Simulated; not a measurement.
## In2O3: single-point calculation

In2O3 (R-3c, 10 atoms in the cell), computed with DFT, PBE, plane waves, PAW, no spin polarisation.

The structure derives from an entry of the Crystallography Open Database.

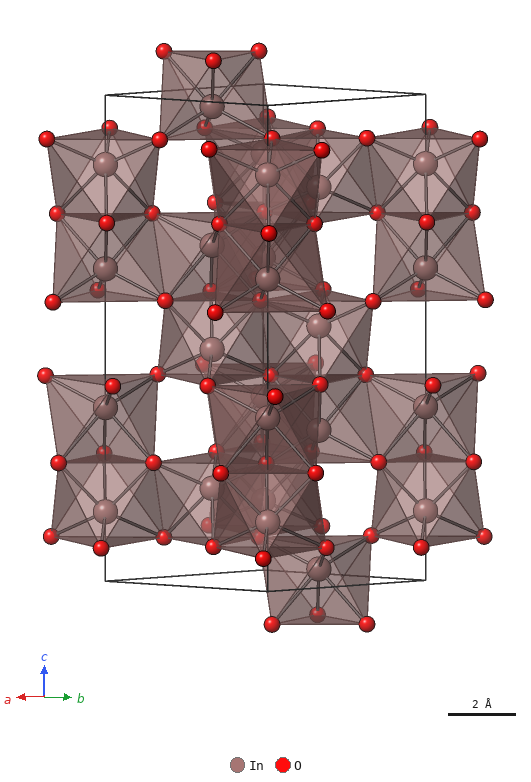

*The input geometry (polyhedral view of the cell 3 times as large as that of the calculation, set on its symmetry axes, seen at an oblique angle; polyhedra are completed across the faces of the cell).*

**Input file**
```yaml
crystal:
  lattice:
    - [2.787329066, 1.6092651866, 4.9180266382]
    - [-2.787329066, 1.6092651866, 4.9180266382]
    - [0.0, -3.2185303732, 4.9180266382]
  atoms:
    - { symbol: In, position: [0.3571753304, 0.3571753304, 0.3571753304] }
    - { symbol: In, position: [0.1428246696, 0.1428246696, 0.1428246696] }
    - { symbol: In, position: [0.6428246696, 0.6428246696, 0.6428246696] }
    - { symbol: In, position: [0.8571753304, 0.8571753304, 0.8571753304] }
    - { symbol: O, position: [0.5465941217, 0.9534058783, 0.25] }
    - { symbol: O, position: [0.25, 0.5465941217, 0.9534058783] }
    - { symbol: O, position: [0.9534058783, 0.25, 0.5465941217] }
    - { symbol: O, position: [0.4534058783, 0.0465941217, 0.75] }
    - { symbol: O, position: [0.75, 0.4534058783, 0.0465941217] }
    - { symbol: O, position: [0.0465941217, 0.75, 0.4534058783] }
basis:
  ecutwfc: 420
kpoints:
  mp_grid: { grid: [3, 3, 3] }
  band_path:
    path:
      - [[0.0, 0.0, 0.0], [0.5, 0.5, 0.5], [0.7619524, 0.2380476, 0.5]]
      - [[0.5, -0.2380476, 0.2380476], [0.5, 0.0, 0.0], [0.0, 0.0, 0.0], [0.3690238, -0.3690238, 0.0]]
      - [[0.6309762, 0.0, 0.3690238], [0.5, 0.0, 0.5], [0.0, 0.0, 0.0]]
    npoints: 14
hamiltonian:
  xc: pbe
scf:
  occupations: { method: fixed }
  n_extra_bands: 25
output:
  forces: true
  stress: true
  eigenvalues: true
  populations: true
  dos: { projected: true, de: 0.02, nscf_kmesh: { grid: [5, 5, 5] } }
  bader: true
  write_density: true
  write_potential: true
  elf: true
  volumetric_format: npy
```

Command:
```bash
dft run input.yaml --threads 1 --pin off --max-ram 2560MiB --backend cpu --events-out ev --progress --plain --runs-dir out
```

**Output**
```
scf.n_extra_bands = 25 over 44 filled bands (N_el = 88.0): the run solves 69 bands
Engine: dft, x86_64-unknown-linux-gnu
Pseudopotentials: kind: paw
Pseudopotential: In, paw, valence charge 13, recommended cutoff 420 eV (normal), In.paw
Pseudopotential: O, paw, valence charge 6, recommended cutoff 420 eV (normal), O.paw
Functional definition: PBE
  parameter kappa = 0.804
  parameter beta = 0.06672455060314922
  exchange = pbe_x(kappa = kappa, mu = beta*pi^2/3)
  correlation = pbe_c(beta = beta)
Crystal: 10 atoms, lattice volume = 132.360 Å³
Basis set: ecut = 420 eV, 2615 PW (Γ), exchange–correlation on 80×80×80 points (8 copies of the dense FFT grid, shifted against one another)
Bands: 69, of which v1, the nominal top of the filled ones, is band 44 counted from 1 (43 counted from 0)
Symmetry: 12 space group operations
Space group: R-3c (ITA 167), of the structure as read, at distance tolerance 5.1e-5 Å
k-points: 6 of 27
Non-local potential: In, projectors of the file, l = 0: 2, l = 1: 2, l = 2: 2, l = 3: 2
Non-local potential: O, projectors of the file, l = 0: 2, l = 1: 2, l = 2: 1
PAW form: soft (Blöchl's): semilocal exchange-correlation on the pseudo side does not see the compensation charge
PAW one-centre angular grid: In, 590 points (default); XC on 64 Gauss nodes
PAW one-centre angular grid: O, 110 points (default); XC on 64 Gauss nodes
Initial density: superposition of atomic densities (neutral atoms: chi_scale 0, normalization atom), corrected by the library's trained network
Initial wavefunctions: pseudopotential atomic-orbital guess
Functional: x = pbe(κ = 0.804, μ = 0.2195149727645171), c = pbe(β = 0.06672455060314922)
SCF iter   1: F=—  HF=-25796.442100 eV  |F-HF|=—  |Δ(HF+E_count)|=         —  Δρ=9.80e-4  dr2=3.95e-4  ethr=1.77e-3  ⟨swp⟩=4.8  Hψ=1491  notcnv=0  defer=132
preconditioner: auto → Resta (q_TF=auto, 2.549 Å⁻¹)  ε∞=3.3  [insulator: Δε(μ)=0.965 eV  Ē_g=19.929 eV  n_scr=32 (ndim 8)  ℏωp=30.3 eV  f_vac=0.025  ε∞_Penn≈3.3]
SCF iter   2: F=—  HF=-25796.442638 eV  |F-HF|=—  |Δ(HF+E_count)|=   5.39e-4  Δρ=4.96e-4  dr2=9.04e-5  ethr=4.49e-7  ⟨swp⟩=2.5  Hψ=761  notcnv=0  defer=137
SCF iter   3: F=—  HF=-25796.443033 eV  |F-HF|=—  |Δ(HF+E_count)|=   3.95e-4  Δρ=1.70e-4  dr2=2.15e-5  ethr=1.03e-7  ⟨swp⟩=2.3  Hψ=526  notcnv=0  defer=133
SCF iter   4: F=—  HF=-25796.443057 eV  |F-HF|=—  |Δ(HF+E_count)|=   2.46e-5  Δρ=3.61e-5  dr2=1.26e-6  ethr=2.44e-8  ⟨swp⟩=2.2  Hψ=472  notcnv=0  defer=136
SCF iter   5: F=—  HF=-25796.443059 eV  |F-HF|=—  |Δ(HF+E_count)|=   1.04e-6  Δρ=1.32e-5  dr2=1.62e-7  ethr=1.43e-9  ⟨swp⟩=2.0  Hψ=556  notcnv=0  defer=136
SCF iter   6: F=-25796.443059 eV  HF=-25796.443059 eV  |F-HF|=2.07e-8  |Δ(HF+E_count)|=   3.00e-8  Δρ=4.63e-6  dr2=1.54e-8  ethr=1.14e-10  ⟨swp⟩=18.0  Hψ=3685  notcnv=0
SCF 1 converged in 6 iterations: F = -25796.443059 eV  dr2 = 1.54e-8
  greatest PAW one-centre occupation: 0.989 electrons in one spin orbital (limit 2), on the In atom at site 3 (counted from 0), in its partial waves of l = 2
```

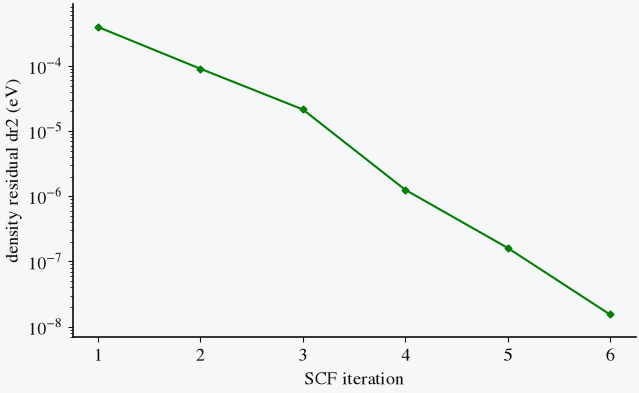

*Convergence of the self-consistent field: density residual dr2 against the SCF iteration.*

The residual falls at every step.

```
NSCF: frozen V_eff on 101 k-points
NSCF: frozen V_eff on 19 k-points
SCF converged after 6 iterations
Free energy (F): -25796.443059 eV
Harris-Foulkes:  -25796.443059 eV  (|F-HF|=2.07e-8)
Internal energy: -25796.443059 eV  (E = F + TS)
E sigma→0 (E₀):  -25796.443059 eV
Fermi energy:    8.281242 eV
--- Per-component energies (eV) ---
  E_band       = -19.264920
  E_kinetic    = 2026.810309
  E_local      = -6026.601400  (includes V_loc(G=0)·N_el)
  E_nonlocal   = 1773.110124
  E_hartree    = 2311.853038
  E_xc         = -1296.068863
  E_vxc        = -953.581092  (∫ρ·V_xc dr)
  E_paw        = -17591.353260  (= ΣΔE_a)
  E_vpaw       = -1462.725610  (= ΣTr[D̂ρ^β])
  E_aug_tail   = 0.014530  (compensation charges beyond the density's cutoff)
  E_ewald      = -6994.207537
  E_smearing   = -0.000000  (= −TS)
  E_closure    = -0.000000  (closes the sum)
  Σ components = -25796.443059   (vs F -25796.443059, Δ=0.00e0)
--- Forces (eV/Å), atoms counted from 1 ---
  atom   1  In     0.00000000    -0.00000000    -0.00042262
  atom   2  In     0.00000000     0.00000000     0.00042262
  atom   3  In    -0.00000000     0.00000000     0.00042262
  atom   4  In    -0.00000000     0.00000000    -0.00042262
  atom   5  O     -0.00031310     0.00000000     0.00000000
  atom   6  O      0.00015655    -0.00027116     0.00000000
  atom   7  O      0.00015655     0.00027116    -0.00000000
  atom   8  O      0.00031310     0.00000000     0.00000000
  atom   9  O     -0.00015655     0.00027116     0.00000000
  atom  10  O     -0.00015655    -0.00027116     0.00000000
  max |Σ_I F_I| component: 4.66e-18 eV/Å
--- Stress (GPa, compression-positive) ---
       -0.004713       0.000000       0.000000
       -0.000000      -0.004713       0.000000
        0.000000       0.000000       0.009129
  P = ⅓ Tr σ = -0.0001 GPa (-0.001 kbar)
--- Band table (eV; the first three rows and the last of 6) ---
  k-point 0: bands = ["-9.0608", "-8.2614", "-8.2614", "-8.0631", "-8.0631", "-7.9818", "-4.0645", "-4.0645", "-3.9435", "-3.9308", "-3.9308", "-3.8166", "-3.7953", "-3.7953", "-3.7618", "-3.7618", "-3.7192", "-3.7192", "-3.6221", "-3.6172", "-3.6172", "-3.6080", "-3.3381", "-3.3381", "-2.6961", "-2.6961", "2.8092", "3.1900", "4.4541", "4.4541", "5.1494", "5.3931", "5.7843", "5.7843", "5.9831", "7.5509", "7.5509", "7.8281", "7.9343", "7.9343", "8.0400", "8.0400", "8.2064", "8.2064", "9.2508", "13.6137", "14.1417", "15.2413", "17.1290", "17.1699", "17.1699", "17.6126", "17.9364", "17.9364", "18.4064", "18.8023", "18.8023", "20.2212", "20.2212", "20.4567", "22.5917", "22.5917", "23.5073", "25.1286", "25.3386", "25.9882", "25.9882", "26.0277", "26.6615"]
  k-point 1: bands = ["-8.8014", "-8.3022", "-8.2211", "-8.2064", "-8.1189", "-8.0665", "-4.0304", "-3.9999", "-3.9487", "-3.9285", "-3.8929", "-3.8492", "-3.8198", "-3.8019", "-3.7718", "-3.7659", "-3.7173", "-3.6962", "-3.6700", "-3.6153", "-3.6087", "-3.4655", "-3.3386", "-3.2822", "-3.0022", "-2.8505", "3.1843", "3.3989", "3.6806", "4.8210", "5.3676", "5.6955", "5.8800", "6.3440", "6.7185", "6.8285", "7.1141", "7.1305", "7.6320", "7.6624", "7.7099", "7.7714", "8.1554", "8.2812", "11.5635", "13.8078", "13.9484", "14.2696", "15.9047", "16.4840", "17.3216", "18.0313", "18.1257", "18.3506", "18.6418", "19.2765", "19.7318", "20.0572", "20.3090", "21.3046", "21.8303", "22.5475", "22.7315", "23.3494", "23.8955", "24.1641", "24.9538", "25.4871", "26.5789"]
  k-point 2: bands = ["-8.7790", "-8.3683", "-8.2397", "-8.1623", "-8.1243", "-8.0063", "-4.0423", "-3.9859", "-3.9805", "-3.9308", "-3.9273", "-3.8604", "-3.8491", "-3.8430", "-3.7753", "-3.7230", "-3.7163", "-3.6810", "-3.6508", "-3.6291", "-3.6128", "-3.5263", "-3.4326", "-3.2592", "-3.1195", "-2.6207", "3.2060", "3.6056", "4.2058", "5.0184", "5.2292", "5.4784", "5.6488", "6.1508", "6.3310", "6.6202", "7.1655", "7.2343", "7.5735", "7.7896", "7.7953", "7.8668", "8.0010", "8.2035", "11.9528", "13.8717", "14.1992", "14.7049", "15.8310", "15.8775", "16.7149", "18.2820", "18.3112", "18.7777", "18.8479", "18.9299", "19.5523", "19.7656", "20.5896", "20.7673", "22.3425", "22.3800", "23.0654", "23.1863", "23.8042", "24.0794", "24.2922", "25.4344", "25.8232"]
  k-point 5: bands = ["-8.5507", "-8.5218", "-8.2732", "-8.1863", "-8.1158", "-8.0492", "-4.0262", "-3.9814", "-3.9697", "-3.9105", "-3.9047", "-3.8918", "-3.8376", "-3.8232", "-3.8128", "-3.7096", "-3.6936", "-3.6803", "-3.6724", "-3.6012", "-3.5569", "-3.5472", "-3.5157", "-3.4536", "-2.8683", "-2.7455", "3.4808", "3.8852", "4.1500", "4.4629", "5.3407", "5.4129", "5.8590", "6.2968", "6.5214", "6.6758", "6.8817", "7.1048", "7.4447", "7.5147", "7.8110", "7.8712", "8.0137", "8.1468", "13.0402", "13.4608", "14.0177", "14.5119", "15.2849", "16.5990", "17.0952", "17.2460", "18.4309", "18.5894", "19.4118", "19.4572", "19.8211", "20.2205", "20.3370", "20.7816", "21.7477", "21.7855", "22.3408", "22.9210", "23.4651", "23.7605", "24.5078", "25.0074", "26.7408"]
--- Löwdin populations: 10 sites ---
  site symbol       q [e]
     0     In     11.8354
     1     In     11.8354
     2     In     11.8354
     3     In     11.8354
     4      O      6.7334
     5      O      6.7334
     6      O      6.7334
     7      O      6.7334
     8      O      6.7334
     9      O      6.7334
  spilling = 0.002932 (of n_electrons = 88.000000)
--- Bader charges: 10 sites ---
  site symbol  charge [e]  shift [e]
     0     In      1.8362     0.0003
     1     In      1.8362     0.0003
     2     In      1.8362     0.0003
     3     In      1.8362     0.0003
     4      O     -1.2241     0.0002
     5      O     -1.2241     0.0002
     6      O     -1.2241     0.0002
     7      O     -1.2241     0.0002
     8      O     -1.2241     0.0002
     9      O     -1.2241     0.0002
  estimated error of the sums over rays = 3.2e-4 e
```

**File bader_charges.tsv**
```
# site	symbol	x_ang	y_ang	z_ang	partial_charge_e	electrons	volume_ang3	relative_density_drop	shared_charge_e	partial_wave_shift_e
# quadrature_error_electrons = 3.2e-4
0	In	0.0000	0.0000	5.2698	1.83619	47.16381	12.83	-	1.83619	0.00027
1	In	0.0000	0.0000	2.1072	1.83618	47.16382	12.83	-	1.83618	0.00027
2	In	0.0000	0.0000	9.4843	1.83619	47.16381	12.83	-	1.83619	0.00027
3	In	0.0000	0.0000	12.6468	1.83619	47.16381	12.83	-	1.83619	0.00027
4	O	-1.1339	1.6093	8.6065	-1.22413	9.22413	13.50	-	-1.22413	0.00018
5	O	-0.8267	-1.7866	8.6065	-1.22412	9.22412	13.50	-	-1.22412	0.00018
6	O	1.9606	0.1774	8.6065	-1.22412	9.22412	13.50	-	-1.22412	0.00018
7	O	1.1339	-1.6093	6.1475	-1.22413	9.22413	13.50	-	-1.22413	0.00018
8	O	0.8267	1.7866	6.1475	-1.22413	9.22413	13.50	-	-1.22413	0.00018
9	O	-1.9606	-0.1774	6.1475	-1.22412	9.22412	13.50	-	-1.22412	0.00018
```

**Summary**

```tsv
quantity	value
outcome	converged
space group (tolerance 0.01 Å)	R-3c (167)
electrons treated	88
free energy	−25796.4431 eV
Fermi energy	8.281 eV
gap on the k-point mesh	0.97 eV
gap on the band path	0.96 eV
pressure	0.00 GPa
largest force (length of the vector)	under 0.001 eV/Å
hardware	1 thread of AMD EPYC (Zen 3), 176 GiB of memory available, shared host
wall time	3 min
peak memory	0.71 GiB
```

**Remarks**

These settings are looser than, or depart from, a standard set-up, so the numbers are not reference values for this system.
